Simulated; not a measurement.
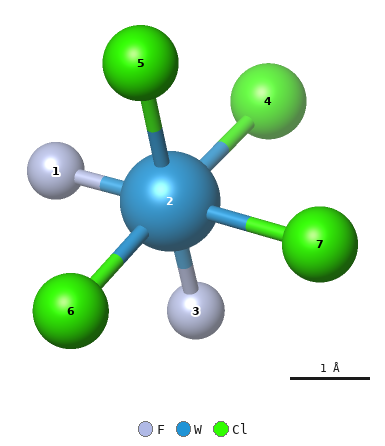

*The input geometry (ball-and-stick view, seen at a tilt; atoms are numbered from 1 in the order of the input). Sticks mark near contacts.*

# Run report: WCl₄F₂ (charge +4), single-point calculation

- system: WCl₄F₂, charge +4
- method: RKS wB97/def2-SVPD

Some settings of this run were made unusual or wrong on purpose. The geometry comes from this level: PBE0-D4/def2-TZVP. Figures and captions count atoms from 1; the log counts them from 0 in places.

## The input
```yaml
crystal:
  periodic: [false, false, false]
  atoms:
    - {symbol: F, position_ang: [-1.275598, 0.098494, -1.335117]}
    - {symbol: W, position_ang: [-0.066864, -0.007024, -0.043887]}
    - {symbol: F, position_ang: [-1.428306, -0.309766, 1.157878]}
    - {symbol: Cl, position_ang: [0.019542, -2.264606, -0.294054]}
    - {symbol: Cl, position_ang: [1.607373, 0.299240, -1.543964]}
    - {symbol: Cl, position_ang: [-0.308445, 2.238330, 0.285656]}
    - {symbol: Cl, position_ang: [1.481511, -0.141383, 1.678451]}
basis:
  gaussian: {orbitals: def2-SVPD}
total_charge: 4
hamiltonian: {xc: {name: wB97}}
output: {forces: true}
```

Launched with:
```bash
dft run in.yaml --threads 4 --pin off --events-out ev --progress --plain --max-ram 11315MiB
```

## What the program printed
```
Functional definition: wB97
  name "wB97"
  cite "Chai & Head-Gordon, J. Chem. Phys. 128, 084106 (2008) doi:10.1063/1.2834918"
  cite "Becke, J. Chem. Phys. 107, 8554 (1997) doi:10.1063/1.475007"
  parameter omega = 0.4/bohr
  parameter cx1 = 1.13116
  parameter cx2 = -2.74915
  parameter cx3 = 12.0900
  parameter cx4 = -5.71642
  parameter css1 = -2.55352
  parameter css2 = 11.8926
  parameter css3 = -26.9452
  parameter css4 = 17.0927
  parameter cos1 = 3.99051
  parameter cos2 = -17.0066
  parameter cos3 = 1.07292
  parameter cos4 = 8.88211
  # The coefficients of nought are those of the uniform gas.
  exchange = spin_sum(e_x_unif_sr(omega)*poly(b97_u_x, 1, cx1, cx2, cx3, cx4)) + exact_x_lr(omega)
  correlation = spin_sum(e_c_pw_same_spin*poly(b97_u_same, 1, css1, css2, css3, css4))
      + integral(e_c_pw_opposite_spin*poly(b97_u_opposite, 1, cos1, cos2, cos3, cos4))
1790 factors; their error is unknown
662 factors; integrals over basis functions are off by at most 3.0e-5 eV
mean field evaluation 1: about -57224.6676 eV, gradient 1.3e2 eV
mean field evaluation 2: about -56812.6162 eV, gradient 3.9e2 eV
mean field evaluation 4: about -57250.2316 eV, gradient 4.2e1 eV
mean field evaluation 8: about -57254.2028 eV, gradient 1.2e0 eV
mean field evaluation 16: about -57254.5558 eV, gradient 1.8e-1 eV
mean field evaluation 32: about -57254.3705 eV, gradient 1.2e0 eV
mean field -57254.48719627 eV, -2104.0635959775 hartree, gradient 1.1e-5 eV, S^2 0.000000; 6 other end points of the search recorded, 0 dependent functions left out
the calculation of the forces begins
reference -57254.48716227 eV, -2104.0635947280 hartree; 48, 48 occupied and 141, 141 virtual orbitals, 1790 factors
Total energy: -57254.48716227 eV, -2104.0635947280 hartree
Atom 0 at    -1.275598     0.098494    -1.335117 Å, force     0.007617     0.010181    -0.606946 eV/Å
Atom 1 at    -0.066864    -0.007024    -0.043887 Å, force    -6.454679    -0.864524     1.003112 eV/Å
Atom 2 at    -1.428306    -0.309766     1.157878 Å, force     1.604575     0.519040    -0.748788 eV/Å
Atom 3 at     0.019542    -2.264606    -0.294054 Å, force     1.207519    -1.995642     0.770184 eV/Å
Atom 4 at     1.607373     0.299240    -1.543964 Å, force     1.573337     1.581595    -1.461327 eV/Å
Atom 5 at    -0.308445     2.238330     0.285656 Å, force     0.754971     2.305321    -0.428186 eV/Å
Atom 6 at     1.481511    -0.141383     1.678451 Å, force     1.306660    -1.555970     1.471951 eV/Å
Dipole moment:     1.286731     0.163743     0.083960 e Å
```

## What the run reported

```json
{"quantity": "outcome", "value": "converged"}
{"quantity": "total energy", "value": "−57254.4872 eV"}
{"quantity": "SCF solution under orbital rotations", "value": "stable"}
{"quantity": "largest force (length of the vector)", "value": "6.589 eV/Å"}
{"quantity": "hardware", "value": "4 threads of Intel Xeon @ 2.50GHz, 31 GiB of memory available, shared host"}
{"quantity": "wall time", "value": "45 s (CPU time 2.9 min)"}
{"quantity": "peak memory", "value": "1 GiB"}
```

## What went wrong

The input was spoiled on purpose: charge. The program still converged, but the numbers can't be taken as results for the intended system.
